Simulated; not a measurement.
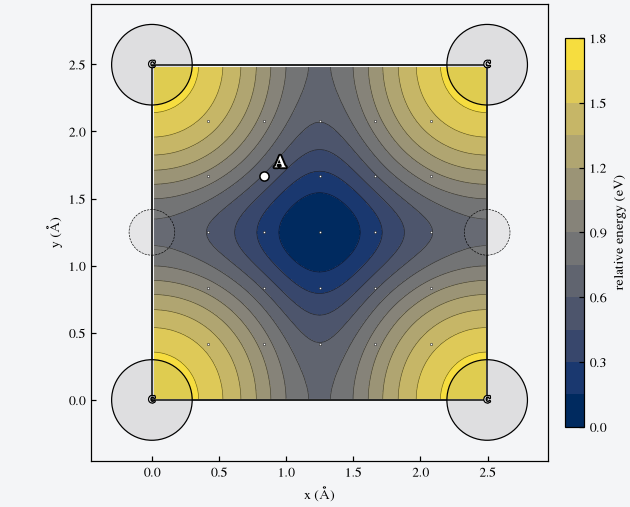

Mg on a C(100) slab cut from the Fd-3m phase, its upper half relaxed before the scan (24 atoms of substrate and one adsorbate in a 2 × 2 cell). Mg is moved over the surface cell; relaxed at each place: the height of the adsorbate's atoms; substrate rigid; the origin of the map has the adsorbate above C21. Places are given modulo a cell vector. The map is drawn in real space over the plane of the surface. The grid has 6 × 6 points; 16 points were computed and 20 follow by symmetry. Places are given in fractions of the 1 × 1 surface cell. Energies: eV, counted from the lowest grid point. The calculation used DFT LDA, scalar-relativistic, plane waves, PAW. Settings: cutoff 420 eV, k-mesh 6×6×1, gaussian smearing 0.05 eV, no spin polarisation.

Drawn: filled contours, dots at the grid points, labelled circles for the atoms of the top layer and small ones for the second layer, the outline of one cell of the plane, the point A. Between grid points the surface is interpolated.

**Is A at rest? If not, where is it pushed?**

A, at (2/6, 4/6) of the cell vectors, is not a stationary point. The computed force is 1.7 eV/Å in the plane, pointing down and right in the picture (components 1.2 and −1.2 eV/Å).

PAW datasets: the set soft_1.

Run time: the run behind this (25 atoms in its input) needed 42 min on 2 threads of Arm Neoverse V1. Launch command: `dft run input.yaml --threads 2 --pin off --max-ram 6144MiB --backend cpu --events-out ev --progress --plain --runs-dir out`. The host was shared, so the time is rough. The program was a development build.
